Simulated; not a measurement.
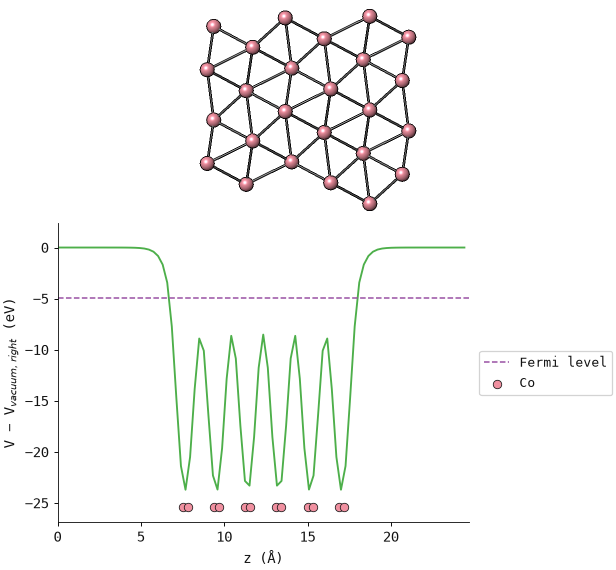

Plane-averaged electrostatic potential energy of an electron across the slab; circles at the bottom mark the heights of the atoms. The structure is drawn too.

Input of the run:

```
crystal:
  lattice:
    - [2.4564239303, 0.0, 0.0]
    - [-1.2282119652, 4.5035259511, 0.0]
    - [0.0, 0.0, 24.6876381742]
  atoms:
    - { symbol: Co, position: [0.7830520899, 0.5661041799, 0.303795768], spin: 1.8 }
    - { symbol: Co, position: [0.0516464535, 0.1032929069, 0.3164541056], spin: 1.8 }
    - { symbol: Co, position: [0.3946182711, 0.7892365422, 0.3797457933], spin: 1.8 }
    - { symbol: Co, position: [0.6632126346, 0.3264252692, 0.3924041309], spin: 1.8 }
    - { symbol: Co, position: [0.0061844522, 0.0123689044, 0.4556958186], spin: 1.8 }
    - { symbol: Co, position: [0.2747788157, 0.5495576315, 0.4683541561], spin: 1.8 }
    - { symbol: Co, position: [0.6177506333, 0.2355012667, 0.5316458439], spin: 1.8 }
    - { symbol: Co, position: [0.8863449969, 0.7726899937, 0.5443041814], spin: 1.8 }
    - { symbol: Co, position: [0.2293168145, 0.458633629, 0.6075958691], spin: 1.8 }
    - { symbol: Co, position: [0.497911178, 0.995822356, 0.6202542067], spin: 1.8 }
    - { symbol: Co, position: [0.8408829956, 0.6817659912, 0.6835458944], spin: 1.8 }
    - { symbol: Co, position: [0.1094773591, 0.2189547183, 0.696204232], spin: 1.8 }
basis:
  ecutwfc: 420
kpoints:
  mp_grid: { grid: [14, 8, 1] }
hamiltonian:
  xc: pbesol
scf:
  occupations: { method: gaussian, width: 0.1 }
output:
  forces: true
  stress: true
  eigenvalues: true
  populations: true
  write_density: true
  write_potential: true
  elf: true
  volumetric_format: npy
magnetization:
  spin_polarized: true
efield:
  axis: 3
  dipole_correction: true
  ramp_width: 0.04
```

Launched with:
```bash
dft run input.yaml --threads 4 --pin off --max-ram 10240MiB --backend cpu --events-out ev --progress --plain --runs-dir out
```

> What is the work function?

The work function is 4.98 eV, the same on both faces. The two vacuum levels agree, so the slab has no net dipole along its normal.

> How thick are slab and vacuum?

The outermost atoms are 9.7 Å apart, which leaves 15.0 Å of vacuum in a cell 24.7 Å high.

The atoms aren't at rest in this cell (largest force 0.4 eV/Å), so the relaxed material can differ.

Time and hardware: the PBEsol single point behind this (12 atoms in its input) needed 3.6 min of wall time on 4 threads of Intel Xeon Platinum 8259CL (Skylake/Cascade Lake), with a peak memory of 3.1 GiB. The host was shared, so the time is rough. The program was a development build.
